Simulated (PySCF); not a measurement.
**CCl4 (carbon tetrachloride) at SVWN5/def2-SVP**

What is the energy change on altering one bond length of CCl4 (carbon tetrachloride) at SVWN5/def2-SVP? 

Program for the calculation: PySCF 2.14.0.

1 further run of the same task is left out (set aside as unsound or not needed).

**Experimental background.**

Q: Where does the vapour absorb in the ultraviolet?

A: Synchrotron photoabsorption at room temperature, with a resolution of a few meV, finds a weak lowest band at 6.156 eV, which the source links to Jahn–Teller distortion of the first excited state [1]. Stronger maxima follow at 7.06 and 8.93 eV, both assigned to valence transitions, although the second may also contain a 4s Rydberg contribution [1]. Earlier absorption spectra quoted there place the 7.06 eV maximum about 0.02 eV lower or higher [1]. The bands at 9.343 and 9.652 eV are of mixed valence and Rydberg character, the latter being the strongest, and a Rydberg band lies at 10.26 eV [1].

Q: What do the core-level spectra show?

A: Soft X-ray absorption of the gas gives chlorine L₃ peaks at 200.35 eV (2p₃/₂ → 7a₁*), 203.15 eV (2p₃/₂ → 8t₂*) and 203.98 eV (Rydberg), and a carbon K-edge peak at 290.91 eV (1s → 8t₂*) [3]. These are fitted components, assigned with the help of earlier literature [3]. The L₂ partners lie 1.6 eV higher [3], so a calculation without spin–orbit coupling should fall roughly 0.5 eV above the L₃ positions.

Q: What are the vibrational frequencies and the rotational constant?

A: Values quoted from earlier experiments are 218.0 cm⁻¹ for the e bend (ν₂), 309.7 cm⁻¹ for the t₂ bend (ν₄), 456.6 cm⁻¹ for the symmetric stretch (ν₁) and 790.6 cm⁻¹ for the asymmetric stretch (ν₃) [3]. Anharmonicity lowers such fundamentals below the harmonic frequencies, but ν₃ is also pushed upwards by Fermi resonance with ν₁ + ν₄, so it is a poor test of a harmonic calculation. The rotational constant, also quoted, is 0.057 cm⁻¹ [3].

Q: What is known of ionisation and positron binding?

A: The second ionisation energy, for removal of a 7t₂ electron, is 12.27 eV; this is an adiabatic value quoted from earlier photoelectron data [1]. Resonant annihilation in the gas gives a positron binding energy of 55 ± 10 meV, the wide error bar reflecting additional uncertainties in the measurement [2].

Sources

[1] "Symmetry Breaking in the Lowest-Lying Excited-State of CCl4: Valence Shell Spectroscopy in the 5.0–10.8 eV Photon Energy Range" (2024, doi:10.3390/molecules29235619)
[2] "Effect of chlorination on positron binding to hydrocarbons: experiment and theory" (2021, arXiv:2104.05338)
[3] "Measurement of Coherent Vibrational Dynamics with X-ray Transient Absorption Spectroscopy Simultaneously at the Carbon K- and Chlorine L$_{2,3}$- Edges" (2024, arXiv:2405.05437)

The runs below aren't set against these values.

### Step 1. Starting point

CCl4 has 5 atoms, charge 0, and is taken as a singlet. SMILES: `ClC(Cl)(Cl)Cl`. The coordinates come from a GFN2-xTB relaxation.

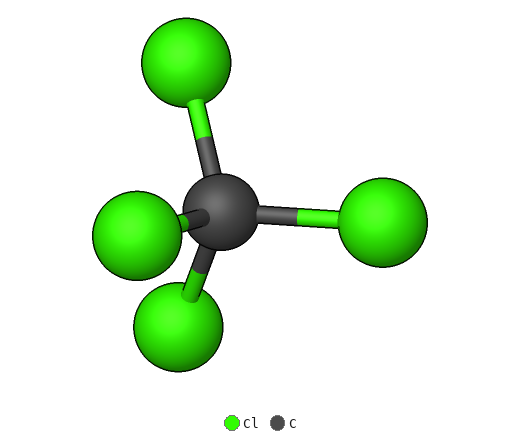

The structure, seen from a chosen angle (chlorine green, carbon dark grey).

### Step 2. The energy at SVWN5/def2-SVP

calc.py reads:

```python
# carbon tetrachloride
from pyscf import gto, dft

molecule = gto.M(
    atom='''
Cl  -0.670280   0.147370   1.630230
C   -0.000110   0.000140  -0.000110
Cl   1.447100  -1.016220   0.047530
Cl  -1.202890  -0.736450  -1.067600
Cl   0.426170   1.605160  -0.610050
''',
    basis='def2-svp',
    max_memory=1860,
    verbose=3,
)

myscf = dft.RKS(molecule)
myscf.xc = 'svwn'
myscf.conv_tol = 1e-10
myscf.grids.level = 5
myscf.kernel()
if not myscf.converged:
    myscf = myscf.newton().run(myscf.mo_coeff, myscf.mo_occ)

e_tot = myscf.e_tot
print(f'total energy: {e_tot:.8f} hartree')
```

Launch:

```console
OMP_NUM_THREADS=1 python calc.py
```

The log of the run:

```text
converged SCF energy = -1872.00852928951
total energy: -1872.00852929 hartree
```

Run time: 7.5 s. Hardware: 1 thread of Arm Neoverse V2, shared host; peak memory 0.28 GiB.

### Step 3. The distorted shape, same level

calc.py reads:

```python
from pyscf import gto, dft

mol = gto.M(
    atom='''
Cl    -1.899887     0.417607     4.621193
C     -0.000208     0.000265    -0.000208
Cl     2.734623    -1.920377     0.089819
Cl    -2.273133    -1.391689    -2.017472
Cl     0.805345     3.033313    -1.152827
''',
    charge=0,
    unit='bohr',
    verbose=3,
    basis='def2-svp',
    max_memory=1860,
)

myscf = dft.RKS(mol, xc='svwn')
myscf.conv_tol = 1e-10
myscf.grids.level = 5
myscf.kernel()
if not myscf.converged:
    myscf = myscf.newton().run(myscf.mo_coeff, myscf.mo_occ)

e_final = myscf.e_tot
print('E = %.10f Eh' % e_final)
```

Launch:

```console
OMP_NUM_THREADS=1 python calc.py
```

The log of the run:

```text
converged SCF energy = -1871.92834249341
E = -1871.9283424934 Eh
```

It took 11 s on 1 thread of Arm Neoverse V2, shared host; peak memory 0.28 GiB.

### Step 4. What came out

At SVWN5/def2-SVP:

```
                                                          quantity           value
                                         first shape: total energy  -1872.00853 Eh
                                        first shape: dipole moment          0.00 D
                                          first shape: HOMO energy        -7.43 eV
                                          first shape: LUMO energy        -1.91 eV
                                        first shape: HOMO–LUMO gap         5.52 eV
                                     distorted shape: total energy  -1871.92834 Eh
                                    distorted shape: dipole moment          3.36 D
                                      distorted shape: HOMO energy        -6.45 eV
                                      distorted shape: LUMO energy        -5.42 eV
                                    distorted shape: HOMO–LUMO gap         1.03 eV
energy change with the Cl1–C2 bond stretched from 1.769 to 2.653 Å        2.182 eV
```

One bond (distorted shape) is far stretched, which a spin-restricted single reference describes badly; a broken-symmetry solution may lie lower. With the Cl1–C2 bond stretched from 1.769 to 2.653 Å the energy rises by 2.18 eV (211 kJ/mol). The first shape isn't relaxed at this level, so the change isn't measured from a minimum. A restricted reference can't describe the breaking bond well at this length.
